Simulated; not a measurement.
# Run report: Ac⁺, atomic calculation

- system: Ac⁺ (Z = 89, 88 electrons) in the configuration [Rn] 7s2.
- method: Dirac Kohn-Sham, LDA (Slater exchange, Perdew-Wang correlation), spin-unpolarised, spherical densities, point nucleus (the in-house radial solver)

### Key numbers

| quantity | value |
| --- | --- |
| outcome | converged |
| total energy | −25772.7089 hartree |
| kinetic energy | 31077.1174 hartree |
| electron–nucleus energy | −66076.6615 hartree |
| Hartree energy | 9663.8850 hartree |
| exchange–correlation energy | −437.049698 hartree |
| radius at density 0.001 e/bohr³ | 5.14 bohr |
| SCF iterations | 14 |
| hardware | 1 CPU thread, shared host |

### Input file
```
Z 89
configuration [Rn] 7s2
relativity Dirac
functional lda,pw
spin unpolarised
j_filling energy
nucleus point
c 137.035999084
```

Energies in input and log are in hartree, lengths in bohr.

### The program's output
```
1s1/2   1   2.0000       -3925.49245345
2s1/2   1   2.0000        -724.15283218
2p1/2   1   2.0000        -697.57986576
2p3/2   1   4.0000        -578.21631388
3s1/2   1   2.0000        -180.71870851
3p1/2   1   2.0000        -168.65604142
3p3/2   1   4.0000        -141.40390667
3d3/2   1   4.0000        -122.05190233
3d5/2   1   6.0000        -116.42833520
4s1/2   1   2.0000         -45.05613607
4p1/2   1   2.0000         -39.68591681
4p3/2   1   4.0000         -32.69510480
4d3/2   1   4.0000         -24.06852649
4d5/2   1   6.0000         -22.77298966
4f5/2   1   6.0000         -11.45602358
4f7/2   1   8.0000         -11.12968140
5s1/2   1   2.0000          -9.87860416
5p1/2   1   2.0000          -7.85374260
5p3/2   1   4.0000          -6.27461993
5d3/2   1   4.0000          -3.32922584
5d5/2   1   6.0000          -3.10118312
6s1/2   1   2.0000          -1.75165006
6p1/2   1   2.0000          -1.18629727
6p3/2   1   4.0000          -0.93224471
7s1/2   1   2.0000          -0.34751048
Etot -25772.708883447915
Ekin 31077.117373078316
Encl -66076.66154407585
Eh 9663.884985092056
Exc -437.04969754244166
err 6.060282680342108e-09
it 14
```

### Slater integrals of the outer shells (hartree)

| integral | value |
| --- | --- |
| F0(7s1/2,7s1/2) | 0.2300 |
| F0(7s1/2,6p3/2) | 0.2773 |
| G1(7s1/2,6p3/2) | 0.0342 |
| F0(7s1/2,6p1/2) | 0.2819 |
| G1(7s1/2,6p1/2) | 0.0217 |
| F0(7s1/2,6s1/2) | 0.2858 |
| G0(7s1/2,6s1/2) | 0.0129 |
| F0(6p3/2,6p3/2) | 0.4440 |
| F2(6p3/2,6p3/2) | 0.2425 |
| F0(6p3/2,6p1/2) | 0.4691 |
| F2(6p3/2,6p1/2) | 0.2521 |
| G0(6p3/2,6p1/2) | 0.4429 |
| G2(6p3/2,6p1/2) | 0.2441 |
| F0(6p3/2,6s1/2) | 0.4902 |

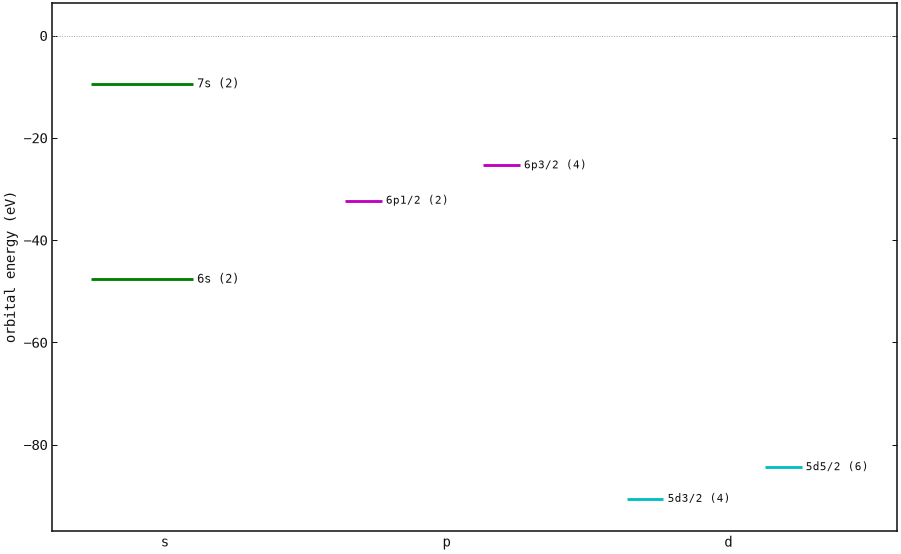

*The outer levels are drawn by angular momentum (occupations in brackets, the lower j at the left of each column).*

The highest occupied level is 7s at −9.46 eV. From the top down the occupied levels run 7s (−9.46 eV), 6p3/2 (−25.4 eV), 6p1/2 (−32.3 eV), 6s (−47.7 eV), 5d5/2 (−84.4 eV), 5d3/2 (−90.6 eV). Spin-orbit splittings: 6p 6.91 eV, 5d 6.21 eV. The semi-empirical ionisation energy (NIST) is 11.8 eV; minus the highest level, 9.46 eV, lies 20 % below it, as is usual for a semilocal functional, whose potential decays too fast.

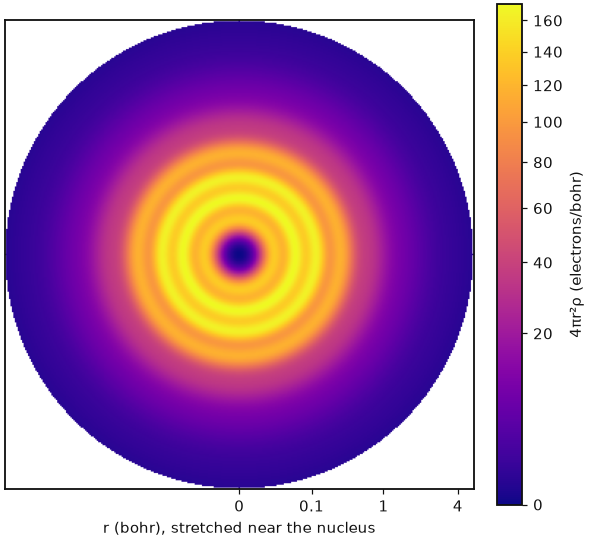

*The radial density 4πr²ρ as a disc about the nucleus, with the radius drawn as r to the power 0.3.*

There are 4 maxima, at r = 0.00935, 0.0441, 0.123 and 0.308 bohr, parted by minima at 0.0189, 0.0779 and 0.220 bohr, inside which lie 2.1, 10.9 and 30.2 electrons. The configuration has 7 principal shells, so not every shell has a maximum of its own.

Run time: the run behind this took 0.2 s of wall time on one thread (processor not recorded).
